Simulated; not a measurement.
Run report: C₅H₁₄OSi (charge +1), single-point calculation

The run: single-point calculation of C₅H₁₄OSi, charge +1, multiplicity 2. Method and program: UKS PBE-D4/def2-TZVPP.

The geometry is the cation at the geometry of the neutral molecule. The geometry comes from this level: PBE0-D4/def2-TZVP.

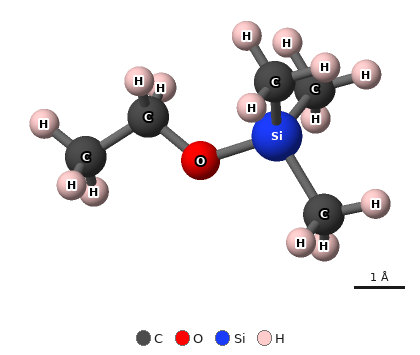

Figure 1. The structure as given in the input (ball-and-stick view, seen at a tilt). Bond lengths as drawn: C–C 1.51 Å, C–H 1.09 to 1.10 Å, C–O 1.41 Å, C–Si 1.86 to 1.87 Å and O–Si 1.65 Å.

**Summary**

| quantity | value |
| --- | --- |
| outcome | converged |
| total energy | −15321.0424 eV |
| mean-field energy | −15320.6183 eV |
| dispersion energy | −0.4241 eV |
| ⟨S²⟩ | 0.752 |
| SCF solution under orbital rotations | stable |
| hardware | 2 CPU threads and a GPU, shared host |
| wall time | 23 s (CPU time 24 s) |
| peak memory | 1 GiB |

**Input file**
```yaml
crystal:
  periodic: [false, false, false]
  atoms:
    - {symbol: C, position_ang: [0.874888, -2.721209, -1.256028]}
    - {symbol: C, position_ang: [0.645814, -1.700890, -0.167712]}
    - {symbol: O, position_ang: [0.060105, -0.546648, -0.723066]}
    - {symbol: Si, position_ang: [-0.316980, 0.814335, 0.139215]}
    - {symbol: C, position_ang: [-1.063750, 1.982154, -1.103000]}
    - {symbol: C, position_ang: [-1.540062, 0.402190, 1.493677]}
    - {symbol: C, position_ang: [1.228230, 1.543733, 0.901287]}
    - {symbol: H, position_ang: [1.327772, -3.626711, -0.844610]}
    - {symbol: H, position_ang: [-0.070641, -2.990551, -1.731001]}
    - {symbol: H, position_ang: [1.539262, -2.317998, -2.022972]}
    - {symbol: H, position_ang: [1.600492, -1.449676, 0.315476]}
    - {symbol: H, position_ang: [-0.007574, -2.122808, 0.608721]}
    - {symbol: H, position_ang: [-1.349669, 2.926442, -0.631905]}
    - {symbol: H, position_ang: [-1.956756, 1.546542, -1.557686]}
    - {symbol: H, position_ang: [-0.353176, 2.204332, -1.902814]}
    - {symbol: H, position_ang: [-1.835208, 1.305557, 2.035103]}
    - {symbol: H, position_ang: [-1.117074, -0.292868, 2.224132]}
    - {symbol: H, position_ang: [-2.444952, -0.051645, 1.081191]}
    - {symbol: H, position_ang: [0.996056, 2.472492, 1.430277]}
    - {symbol: H, position_ang: [1.973661, 1.772043, 0.135054]}
    - {symbol: H, position_ang: [1.685161, 0.861983, 1.623761]}
basis:
  gaussian: {orbitals: def2-TZVPP}
total_charge: 1
magnetization: {spin_polarized: true, initial_magnetization: 1}
hamiltonian: {xc: pbe, dispersion: d4}
```

Launch command:
```bash
dft run in.yaml --threads 2 --pin off --events-out ev --progress --plain --max-ram 32768MiB --backend cuda --devices 0, --max-vram 18GiB
```

**The program's output**
```
Functional definition: PBE
  name "PBE"
  cite "Perdew, Burke & Ernzerhof, Phys. Rev. Lett. 77, 3865 (1996) doi:10.1103/PhysRevLett.77.3865"
  parent pbe
  parameter kappa = 0.804
  parameter beta = 0.06672455060314922
  exchange = pbe_x(kappa = kappa, mu = beta*pi^2/3)
  correlation = pbe_c(beta = beta)
2165 factors; their error is unknown
mean field evaluation 1: about -15284.2174 eV, gradient 9.1e1 eV
mean field evaluation 2: about -15246.3600 eV, gradient 1.2e2 eV
mean field evaluation 4: about -15315.9043 eV, gradient 2.6e1 eV
mean field evaluation 8: about -15320.6516 eV, gradient 2.1e0 eV
mean field evaluation 16: about -15320.6177 eV, gradient 5.0e-1 eV
mean field evaluation 32: about -15320.6183 eV, gradient 5.0e-4 eV
mean field evaluation 64: about -15320.6007 eV, gradient 5.3e-1 eV
mean field -15320.61825565 eV, -563.0223362073 hartree, gradient 5.9e-6 eV, S^2 0.752292; 6 other end points of the search recorded, 0 dependent functions left out
reference -15320.61830860 eV, -563.0223381530 hartree; 33, 32 occupied and 391, 392 virtual orbitals, 2165 factors
Total energy: -15321.04236314 eV, -563.0379218698 hartree
```

Hardware used: one NVIDIA H100 GPU, with 2 threads of AMD EPYC 7R13. The machine and GPU were shared with other jobs. The program was a development build.
